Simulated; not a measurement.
# Bi2Te3 (Tellurobismuthite, R-3m): phonons and vibrational spectra

Wanted: phonon frequencies of Bi2Te3 (Tellurobismuthite, R-3m) and what follows from them.

Method: DFT PBEsol, scalar-relativistic, plane waves, PAW; PAW set soft_1.

The experiments to compare with:

“Magnetic Transition to Antiferromagnetic Phase in Gadolinium Substituted Topological Insulator Bi2Te3” (2015, pmc:4431390) quotes from earlier work for Bi2Te3, rhombohedral Bi2Te3 type (hexagonal axes) (literature value for undoped Bi2Te3): lattice constant a (a, hexagonal cell) 4.383 Å [Cited literature experimental value, quoted in the theory part as input to the …]; lattice constant c (c, hexagonal cell) 30.487 Å [Cited literature experimental value, quoted in the theory part as input to the …].

“Metavalently bonded tellurides: the essence of improved thermoelectric performance in elemental Te” (2024, pmc:11014947) reports for Bi2Te3, rhombohedral, by FTIR optical absorption (individual Bi2Te3, 300 K): band gap (indirect optical gap from Tauc plot) 0.14 eV [Tauc-plot optical gap of a polycrystalline sample; carrier density not given …].

For Bi2Te3, tetradymite (bulk crystal), “Phonon mode calculations and Raman spectroscopy of the bulk-insulating topological insulator BiSbTeSe2” (2018, arxiv:1811.12168) quotes earlier work: Raman mode (Eg (low)) 35.8 cm⁻¹ [comparison value; measurement temperature not stated]; Raman mode (A1g (low)) 62.5 cm⁻¹ [comparison value; measurement temperature not stated]; Raman mode (Eg (high)) 103 cm⁻¹ [comparison value; measurement temperature not stated]; Raman mode (A1g (high)) 134 cm⁻¹ [comparison value; measurement temperature not stated].

For Bi2Te3, rhombohedral tetradymite (single crystal cleaved to 6 micrometre thickness, 300 K), “Revealing electrically undetectable room temperature surface-mobility of bulky topological insulators by spectroscopic techniques” (2019, arxiv:1905.01429) gives, by terahertz time-domain spectroscopy: infrared mode (Eu infrared-active phonon (alpha phonon), TO at Gamma) 1.7 THz [Asymmetric Fano-like line; bulk spectrum extracted by transfer-matrix modelling of …].

### Step 1. Set-up

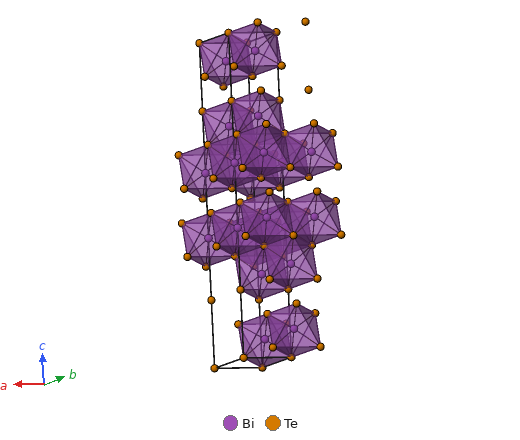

The starting structure, seen from a free direction (bismuth purple, tellurium orange). 1×2×1 cells are drawn. This picture shows the conventional cell, with its axes. Bonds to atoms that aren't drawn are left out. Some periodic images of atoms are drawn too.

### Step 2. Bringing the structure to rest

The cell and atoms are relaxed, since residual forces and stress would shift the frequencies.

input.yaml

```yaml
crystal:
  lattice:
    - [2.193, 1.2661291403, 10.1656666667]
    - [-2.193, 1.2661291403, 10.1656666667]
    - [0.0, -2.5322582807, 10.1656666667]
  atoms:
    - { symbol: Bi, position: [0.4, 0.4, 0.4] }
    - { symbol: Bi, position: [0.6, 0.6, 0.6] }
    - { symbol: Te, position: [0.0, 0.0, 0.0] }
    - { symbol: Te, position: [0.2095, 0.2095, 0.2095] }
    - { symbol: Te, position: [0.7905, 0.7905, 0.7905] }
kpoints:
  mp_grid: { grid: [9, 9, 9] }
hamiltonian:
  xc: pbesol
  pseudopotentials: { kind: paw, paw: { folder: soft_1 }, xc_functional: pbe }
scf:
  occupations: { method: gaussian, width: 0.01 }
output:
  forces: true
  stress: true
  eigenvalues: true
  write_density: true
  write_potential: true
  elf: true
  volumetric_format: npy
relax:
  adjacent_minimum: "off"
  f_tol: 0.005
  max_steps: 80
  cell: { stress_tol: 0.05 }
```

On the command line:

```
> dft run input.yaml --threads 8 --pin off --max-ram 15360MiB --backend cpu --events-out ev --progress --plain --runs-dir out
```

Numbers of over 12 decimals in the logs are rounded to 6 here.

Log:

```text
basis.fft_grid_basis auto: the FFT boxes are laid along the combinations [[1, -1, 0], [0, 1, 0], [0, -1, 1]] of the cell's own vectors, 4.386, 10.476 and 4.386 Å long. The dense box has 30×72×30 points. Along the cell's own vectors, as sized, it would have 72×72×72, 5.76 times as many. Of the 12 symmetry operations that the crystal satisfies within crystal.symmetry.tolerance (time reversal apart; of a slab, those tha [...]
Engine: dft, aarch64-unknown-linux-gnu
Pseudopotentials: kind: paw
Pseudopotential: Bi, paw, valence charge 15, recommended cutoff 420 eV (normal), soft_1/Bi.paw
Pseudopotential: Te, paw, valence charge 16, recommended cutoff 420 eV (normal), soft_1/Te.paw
Functional definition: PBEsol
  exchange = pbesol_x
  correlation = pbesol_c
Crystal: 5 atoms, lattice volume = 169.357 Å³
Basis set: ecut = 420 eV, 3345 PW (Γ), FFT grids on a1−a2, a2, −a2+a3, exchange–correlation on 60×144×60 points (8 copies of the dense FFT grid, shifted against one another)
Bands: 47, of which v1, the nominal top of the filled ones, is band 39 counted from 1 (38 counted from 0)
Symmetry: 12 space group operations
Space group: R-3m (ITA 166), of the structure as read, at distance tolerance 5.5e-5 Å
k-points: 85 of 729
Non-local potential: Bi, projectors of the file, l = 0: 2, l = 1: 2, l = 2: 2, l = 3: 1
Non-local potential: Te, projectors of the file, l = 0: 2, l = 1: 2, l = 2: 2, l = 3: 1
PAW form: soft (Blöchl's): semilocal exchange-correlation on the pseudo side does not see the compensation charge
PAW frozen core: Bi, regenerated for the run's functional, and the local potential with it (the file was generated under x = pbe(κ = 0.804, μ = 0.219515), c = pbe(β = 0.066725))
PAW frozen core: Te, regenerated for the run's functional, and the local potential with it (the file was generated under x = pbe(κ = 0.804, μ = 0.219515), c = pbe(β = 0.066725))
PAW one-centre angular grid: Bi, 590 points (default); XC on 64 Gauss nodes
PAW one-centre angular grid: Te, 590 points (default); XC on 64 Gauss nodes
Initial density: superposition of atomic densities (chi_scale 0.1, normalization cell, long waves kept (reshape's long-wave potential 0.06 eV rms))
[...]
SCF 4 converged in 6 iterations: F = -45194.855534 eV  dr2 = 1.48e-11
relax step   4: F+E_penalty+E_count = -45194.85553352 eV  Δ(F+E_penalty+E_count) = +1.874e-4 eV  max|allowed force component| = 2.580e-4 eV/Å  Δτ_max = 0.0000 Å  P = -0.012 GPa  Ω = 168.032 Å³  stress off target by 1.49e-2 GPa  SCF on the basis re-selected at this cell (its energy is not comparable with the rows above)  (6 SCF iters)
basis re-selected at this cell: Δ(F+E_penalty+E_count) = +1.874e-4 eV, ΔP = -0.000 GPa vs the last step (what re-selecting the basis moved, of the pressure what is left beyond the Pulay correction that the steps carried, after the strain that the cell walked since its last selection, with what the two solves' SCF thresholds leave and, on support functions, any second-order correction that the steps lacked; it is no m [...]
SCF converged after 6 iterations
Free energy (F): -45194.855534 eV
Harris-Foulkes:  -45194.855534 eV  (|F-HF|=1.46e-11)
Internal energy: -45194.855534 eV  (E = F + TS)
E sigma→0 (E₀):  -45194.855534 eV
Fermi energy:    9.377116 eV
--- Per-component energies (eV) ---
  E_band       = -991.535956
  E_kinetic    = 1022.850637
  E_local      = -7557.094313  (includes V_loc(G=0)·N_el)
  E_nonlocal   = 1025.846811
  E_hartree    = 3429.934717
  E_xc         = -667.134488
  E_vxc        = -569.427276  (∫ρ·V_xc dr)
  E_paw        = -34795.419766  (= ΣΔE_a)
  E_vpaw       = -1773.581815  (= ΣTr[D̂ρ^β])
  E_aug_tail   = 0.000658  (compensation charges beyond the density's cutoff)
  E_ewald      = -7655.143811
  E_core_change = 1.304022  (= ΣΔE_core)
  E_smearing   = -0.000000  (= −TS)
  E_closure    = -0.000000  (closes the sum)
  Σ components = -45194.855534   (vs F -45194.855534, Δ=0.00e0)
--- Forces (eV/Å), atoms counted from 1 ---
  atom   1  Bi     0.00000000     0.00000000    -0.00025796
  atom   2  Bi    -0.00000000    -0.00000000     0.00025796
  atom   3  Te     0.00000000     0.00000000    -0.00000000
  atom   4  Te     0.00000000     0.00000000    -0.00018932
  atom   5  Te    -0.00000000    -0.00000000     0.00018932
  max |Σ_I F_I| component: 2.71e-20 eV/Å
--- Stress (GPa, compression-positive) ---
       -0.010792       0.000000      -0.000000
        0.000000      -0.010792       0.000000
       -0.000000       0.000000      -0.014861
  P = ⅓ Tr σ = -0.0121 GPa (-0.121 kbar)
--- Band table (eV; the first three rows and the last of 85) ---
  k-point 0: bands = [... 35 lower, 7.5475, 8.3881, 8.3881, 9.2685, 9.4857, 9.9091, 9.9091, 11.1921, ... 4 higher]
  k-point 1: bands = [... 35 lower, 7.9058, 8.1330, 8.3966, 8.4656, 10.2948, 10.4433, 10.7055, 11.0673, ... 4 higher]
  k-point 2: bands = [... 35 lower, 7.4215, 8.2597, 8.4023, 8.7593, 10.2995, 10.6597, 10.8103, 11.6142, ... 4 higher]
  k-point 84: bands = [... 35 lower, 7.4227, 8.4549, 8.4955, 8.9987, 9.8758, 10.2223, 10.3773, 11.3251, ... 4 higher]
--- Relaxed structure (3 steps of the walk, 3 accepted, 1 SCFs on fresh bases) ---
  F+E_penalty+E_count = -45194.85553352 eV   max|allowed force component| = 2.580e-4 eV/Å   (the final SCF, on the basis selected at the relaxed cell)
  cell:  # Å, volume = 168.0319 Å³
    - [2.191101, 1.265033, 10.103600]
    - [-2.191101, 1.265033, 10.103600]
    - [0, -2.530066, 10.103600]
  atoms:
    - { symbol: Bi, position: [0.399857, 0.399857, 0.399857] }
    - { symbol: Bi, position: [0.600143, 0.600143, 0.600143] }
    - { symbol: Te, position: [0, 0, 0] }
    - { symbol: Te, position: [0.209980, 0.209980, 0.209980] }
    - { symbol: Te, position: [0.790020, 0.790020, 0.790020] }
```

It took 22 s on 8 threads of Arm Neoverse V2, shared host; peak memory 0.95 GiB; 2.8 min of CPU time.

The steps of the relaxation:

```tsv
step	energy less that of the first step (eV)	largest force component (eV/Å)	pressure (GPa)	volume (Å³)
1	0.0000	0.1219	-0.58	169.36
2	-0.0012	0.1236	0.56	166.68
3	-0.0048	0.0002	-0.01	168.03
4*	-0.0046	0.0003	-0.01	168.03
```

Relaxation steps marked * repeat the geometry before them on a plane-wave basis chosen anew for their cell, so energy and pressure can jump there.

Forces are held to the 12 operations that the run works with; a distortion that breaks them can't arise in this run.

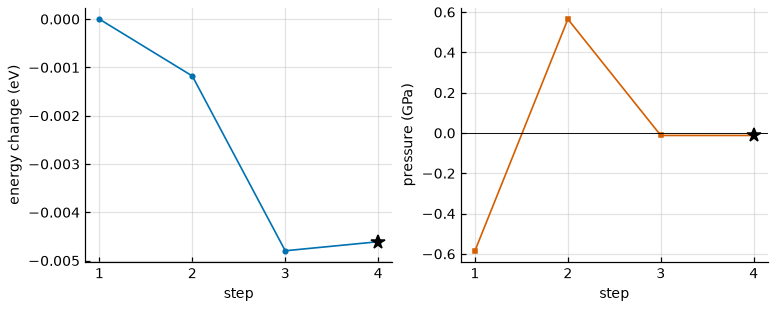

Energy and pressure along the relaxation. Stars mark steps on a basis chosen anew.

```tsv
conventional cell, symmetrised	before	after	change
a (Å)	4.386	4.382	-0.1 %
b (Å)	4.386	4.382	-0.1 %
c (Å)	30.497	30.311	-0.6 %
volume (Å³/atom)	33.87	33.61	-0.8 %
```

The atoms that moved most (Å, as changes of fractional coordinates times the final cell):

```tsv
atom	dx	dy	dz	length
Te5	0.000	0.000	-0.015	0.015
Te4	0.000	0.000	0.015	0.015
```

Numbers from this step:

| Item | Value |
| --- | --- |
| pressure | -0.01215 GPa |
| gap on the k-mesh | 0.2172 eV |
| volume per atom | 33.61 Å³ |
| direct gap on mesh | 0.2172 eV |

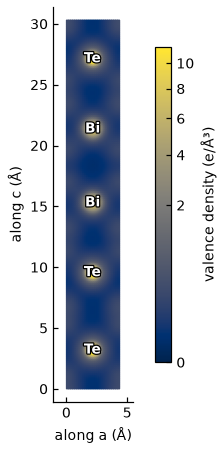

Valence density in the ac plane of the conventional cell at fractional y = 0.000, with atoms of Bi and Te within 0.2 Å of it. It is the smooth field of the valence electrons, not physical close to the nuclei. The map starts off the cell's origin, so that atoms lie inside it. The colour scale is stretched toward low values.

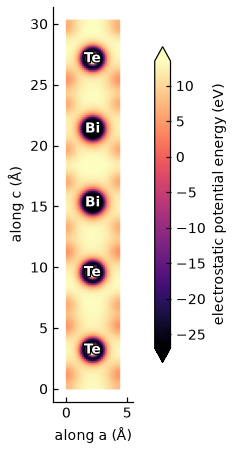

Electrostatic potential energy in the ac plane of the conventional cell at fractional y = 0.000, with atoms of Bi and Te within 0.2 Å of it. With pseudopotentials it is smooth inside the atoms' cores, unlike the true potential. The map starts off the cell's origin, so that atoms lie inside it.

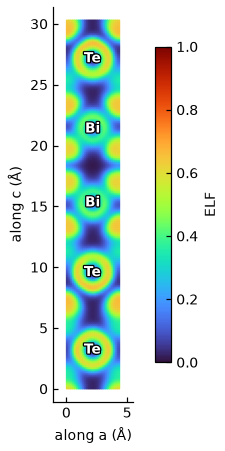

ELF in the ac plane of the conventional cell at fractional y = 0.000, with atoms of Bi and Te within 0.2 Å of it. It is the smooth field of the valence electrons, not physical close to the nuclei. The map starts off the cell's origin, so that atoms lie inside it.

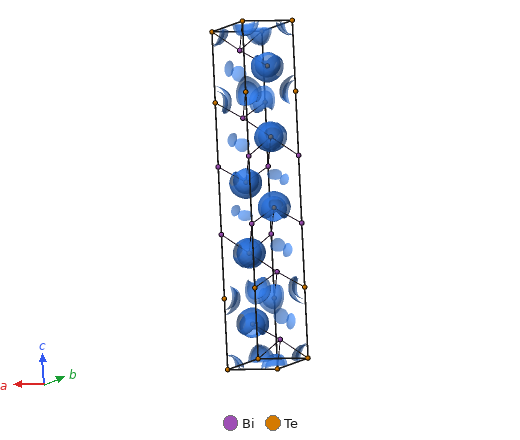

Surface of ELF = 0.59. Bonds to atoms that aren't drawn are left out.

In this step the volume went from 33.87 to 33.61 Å³/atom.

### Step 3. Relaxing to small forces for the phonons

Phonons need a cell at rest on their own settings, so the relaxation is repeated with tight tolerances on forces and stress, using the mesh and the filling of the phonon run that follows.

input.yaml, the sections that differ from step 2:

```yaml
crystal:
  lattice:
    - [2.1911013964, 1.265032981, 10.1035999089]
    - [-2.1911013964, 1.265032981, 10.1035999089]
    - [0.0, -2.5300659621, 10.1035999089]
  atoms:
    - { symbol: Bi, position: [0.399857028, 0.399857028, 0.399857028] }
    - { symbol: Bi, position: [0.600142972, 0.600142972, 0.600142972] }
    - { symbol: Te, position: [0.0, 0.0, 0.0] }
    - { symbol: Te, position: [0.209979582, 0.209979582, 0.209979582] }
    - { symbol: Te, position: [0.790020418, 0.790020418, 0.790020418] }
output:
  forces: true
  stress: true
  eigenvalues: true
relax:
  adjacent_minimum: "off"
  f_tol: 0.001
  max_steps: 60
  cell: { stress_tol: 0.01 }
# kpoints, hamiltonian, scf: as in step 2
```

Log:

```text
[...]
Crystal: 5 atoms, lattice volume = 168.032 Å³
Basis set: ecut = 420 eV, 3297 PW (Γ), FFT grids on a1−a3, a2−a3, a3, exchange–correlation on 60×60×144 points (8 copies of the dense FFT grid, shifted against one another)
Bands: 47, of which v1, the nominal top of the filled ones, is band 39 counted from 1 (38 counted from 0)
[... 1 set-up line as in the run before ...]
[...]
cell:  # Å, volume = 167.9722 Å³
    - [2.190922, 1.264930, 10.101659]
    - [-2.190922, 1.264930, 10.101659]
    - [0, -2.529859, 10.101659]
  atoms:
    - { symbol: Bi, position: [0.399864, 0.399864, 0.399864] }
    - { symbol: Bi, position: [0.600136, 0.600136, 0.600136] }
    - { symbol: Te, position: [0, 0, 0] }
    - { symbol: Te, position: [0.209960, 0.209960, 0.209960] }
    - { symbol: Te, position: [0.790040, 0.790040, 0.790040] }
[key lines of the parts left out:]
SCF converged after 8 iterations
Free energy (F): -45194.855536 eV
Fermi energy:    9.383014 eV
P = ⅓ Tr σ = 0.0007 GPa (0.007 kbar)
```

It took 18 s on 8 threads; peak memory 0.94 GiB.

Little changed from the start: no atom moved by 0.005 Å and no cell edge by 0.1 %.

Numbers from this step:

| Item | Value |
| --- | --- |
| pressure | 6.60e-4 GPa |
| gap on the k-mesh | 0.2166 eV |
| volume per atom | 33.59 Å³ |
| direct gap on mesh | 0.2166 eV |

The largest force component left is 0.32 meV/Å and the pressure is 0.001 GPa, within the tolerances set. The cell now holds 33.59 Å³/atom.

### Step 4. Modes at Γ

The zone centre is the only wavevector solved here; it holds the modes that light can see, as far as symmetry allows. No field response is asked.

input.yaml, the sections that differ from step 3:

```yaml
crystal:
  lattice:
    - [2.190922489, 1.2649296888, 10.101658624]
    - [-2.190922489, 1.2649296888, 10.101658624]
    - [0.0, -2.5298593776, 10.101658624]
  atoms:
    - { symbol: Bi, position: [0.3998637602, 0.3998637602, 0.3998637602] }
    - { symbol: Bi, position: [0.6001362398, 0.6001362398, 0.6001362398] }
    - { symbol: Te, position: [0.0, 0.0, 0.0] }
    - { symbol: Te, position: [0.2099598863, 0.2099598863, 0.2099598863] }
    - { symbol: Te, position: [0.7900401137, 0.7900401137, 0.7900401137] }
output:
  eigenvalues: true
phonons:
  method: dfpt
# kpoints, hamiltonian, scf: as in step 3
# relax: removed
```

Log:

```text
[...]
Crystal: 5 atoms, lattice volume = 167.972 Å³
Basis set: ecut = 420 eV, 3297 PW (Γ), exchange–correlation on 144×144×144 points (8 copies of the dense FFT grid, shifted against one another)
Bands: 47, of which v1, the nominal top of the filled ones, is band 39 counted from 1 (38 counted from 0)
[... 1 set-up line as in the run before ...]
k-points: 205 of 729 (irreducible under 2 space group operations, time reversal used)
[...]
SCF iter   1: F=—  HF=-45194.979734 eV  |F-HF|=—  |Δ(HF+E_count)|=         —  Δρ=1.48e-2  dr2=5.81e-1  ethr=3.10e-3  ⟨swp⟩=10.2  Hψ=44032  notcnv=0
[...]
SCF iter  11: F=-45194.855536 eV  HF=-45194.855536 eV  |F-HF|=7.28e-12  |Δ(HF+E_count)|=  2.91e-11  Δρ=3.56e-8  dr2=4.15e-12  ethr=1.00e-12  ⟨swp⟩=13.5  Hψ=53404  notcnv=0
SCF 1 converged in 11 iterations: F = -45194.855536 eV  dr2 = 4.15e-12
[...]
DFPT response loops at Γ: preconditioner auto → Resta (q_TF=auto, 2.401 Å⁻¹)  ε∞=16.6 (no band partly filled); β = 1.00, the filter's whole step (`scf.mixing.beta` (0.50) is not read by the response loops at its default; to damp them type it under 1.00, their step now; it binds the ground state too); Broyden in place of MSR1
SCF converged after 11 iterations
Free energy (F): -45194.855536 eV
[...]
Internal energy: -45194.855536 eV  (E = F + TS)
E sigma→0 (E₀):  -45194.855536 eV
Fermi energy:    9.383014 eV
[...]
--- Band table (eV; the first three rows and the last of 205) ---
  k-point 0: bands = [... 35 lower, 7.5520, 8.3934, 8.3934, 9.2747, 9.4913, 9.9137, 9.9137, 11.1984, ... 4 higher]
  k-point 1: bands = [... 35 lower, 7.9108, 8.1374, 8.4023, 8.4706, 10.3010, 10.4487, 10.7116, 11.0734, ... 4 higher]
  k-point 2: bands = [... 35 lower, 7.4259, 8.2646, 8.4083, 8.7651, 10.3053, 10.6653, 10.8158, 11.6202, ... 4 higher]
  k-point 204: bands = [... 35 lower, 7.4278, 8.4602, 8.5006, 9.0045, 9.8816, 10.2272, 10.3828, 11.3314, ... 4 higher]
--- Phonons (Γ-DFPT): 6 representative perturbations + reference, on 205 of 729 k-points (Σ response iterations 19) ---
  k mesh reduced under 2 symmetry operations, with k and −k counted as one. Each operation leaves every solved perturbation unchanged. A smaller set is not used because it would not reduce the number of displacements times k-points to solve
  ASR residual: 1.988e-4 → 0.000e0 eV/Å²; symmetrization residual: 1.274e-4 eV/Å²
  ASR residual per site (eV/Å²): 9.47e-5 9.47e-5 1.99e-4 7.22e-5 7.22e-5
  Γ frequencies (cm⁻¹): 0.00 0.00 0.00 40.68 40.68 60.96 69.36 69.36 99.60 99.60 103.48 109.94 109.94 128.48 138.59
  non-analytic LO–TO correction: not included (Born effective charges unavailable; polar crystals: no LO–TO splitting at Γ)
```

Run time: 5.4 min. Hardware: 8 threads; peak memory 5 GiB.

Numbers from this step:

```
sum-rule residual before enforcement                    : 1.99e-4 eV/Å²
point group                                             : -3m
highest optical mode at the zone centre (no LO-TO term) : 138.6 cm⁻¹
lowest optical zone-centre mode                         : 40.68 cm⁻¹
```

Without the LO-TO term. Patterns of degenerate modes are one choice out of their space. The modes at Γ (shares of kinetic energy by element, %):

```tsv
mode	frequency (cm⁻¹)	symmetry	Bi %	Te %
1	0.0	acoustic	52	48
2	0.0	acoustic	52	48
3	0.0	acoustic	52	48
4	40.7	Eg	72	28
5	40.7	Eg	72	28
6	61.0	A1g	53	47
7	69.4	Eu	43	57
8	69.4	Eu	43	57
9	99.6	Eu	5	95
10	99.6	Eu	5	95
11	103.5	A2u	8	92
12	109.9	Eg	28	72
13	109.9	Eg	28	72
14	128.5	A2u	40	60
15	138.6	A1g	47	53
```

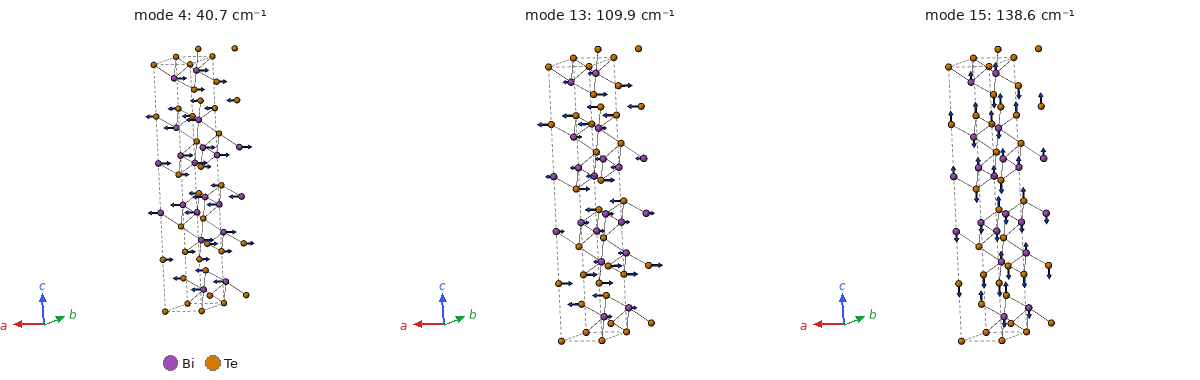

Displacement patterns of modes 4, 13 and 15 at Γ; arrows are exaggerated. Bonds to atoms that aren't drawn are left out. 1×2×1 conventional cells are drawn. Some periodic images of atoms are drawn too.

Before it was imposed, the acoustic sum rule was missed by 2.0e-4 eV/Å². Small misses are needed for a sound result but don't prove that mesh and cutoff are converged. The lowest optical mode is real, 40.7 cm⁻¹.

### Step 5. Summary of results

| Quantity | Value |
| --- | --- |
| space group after relaxation (within 0.01 Å) | R-3m |
| volume per atom | 33.6 Å³ |
| gap on the k-mesh | 0.217 eV |
| highest optical mode at the zone centre (no LO-TO term) | 139 cm⁻¹ |
| lowest optical zone-centre mode | 40.7 cm⁻¹ |
| imaginary modes at Γ (the only wavevector solved) | none |

**Reading.** The structure is stable against zone-centre distortions, since no mode there is imaginary; other wavevectors were not solved, so zone-boundary instabilities are untested. Without the field, the optical modes at Γ span 41 to 139 cm⁻¹. No dispersion was computed. Spin-orbit coupling is left out, which can matter for the heavy elements here. The PAW files were made for PBE and serve the other functionals too. These are harmonic frequencies at zero temperature: anharmonic shifts, linewidths and thermal expansion are left out.

Computed beside measured:

| quantity | measured | PBEsol, PAW; PAW set soft_1 |
| --- | --- | --- |
| lattice constant a (Å) | 4.383 | 4.382 (-0.0 %) |
| lattice constant c (Å) | 30.487 | 30.305 (-0.6 %) |
| band gap (least gap) (eV) | 0.14 | 0.22 (+0.08 eV) |
| Raman mode, Eg (low) (cm⁻¹) | 35.8 | 41 (+13.6 %) |
| Raman mode, A1g (low) (cm⁻¹) | 62.5 | 61 (-2.5 %) |
| Raman mode, Eg (high) (cm⁻¹) | 103 | 110 (+6.7 %) |
| Raman mode, A1g (high) (cm⁻¹) | 134 | 139 (+3.4 %) |
| infrared mode, Eu infrared-active phonon … (cm⁻¹) | 57 | 69 (+22.3 %) |

Measured values from pmc:4431390 (2015), pmc:11014947 (2024), arxiv:1811.12168 (2018) and arxiv:1905.01429 (2019).

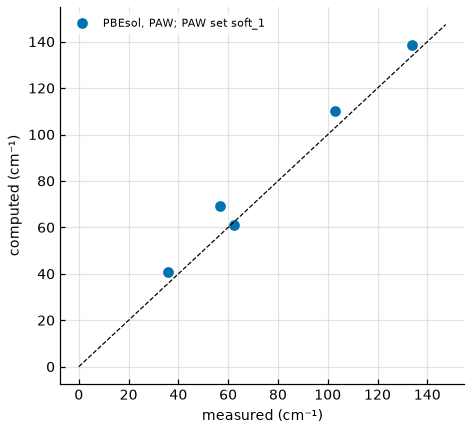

Computed against measured frequencies; the dashed line marks agreement.

Verdict: Measured modes were matched to the nearest mode of that symmetry; at PBEsol, PAW; PAW set soft_1, 5 of them have a partner, and the computed frequencies miss them by 9.7 % on average (mean signed +8.7 %), which is a clear miss. The lattice constant a matches within 0.05 %: good agreement. The lattice constant c is off by -0.6 %: good agreement. The band gap is off by +0.08 eV. An optical gap can lie under the band gap by the exciton's binding. Spin-orbit coupling, left out here, can change the gap with such heavy elements. Zero-point and thermal motion shift the measured gap. The grades are ours: good and fair within 0.7 and 1.5 % for the lattice constant a, 0.8 and 2 % for the lattice constant c, 3 and 7 % for the Raman mode and 3 and 7 % for the infrared mode. Zero-point motion and thermal expansion (measured at up to 300 K) are not in the computed lattice constants, Raman mode and infrared mode.

[Logs are printed without paths, hosts, clocks, repeated set-up lines and the standing remarks that a program may print on its own settings, such as how far it seeks lower states.]

[Hosts, paths, dates, database ids (printed as entryN), source tags and the programs' standing remarks are cut or masked in the printed files.]
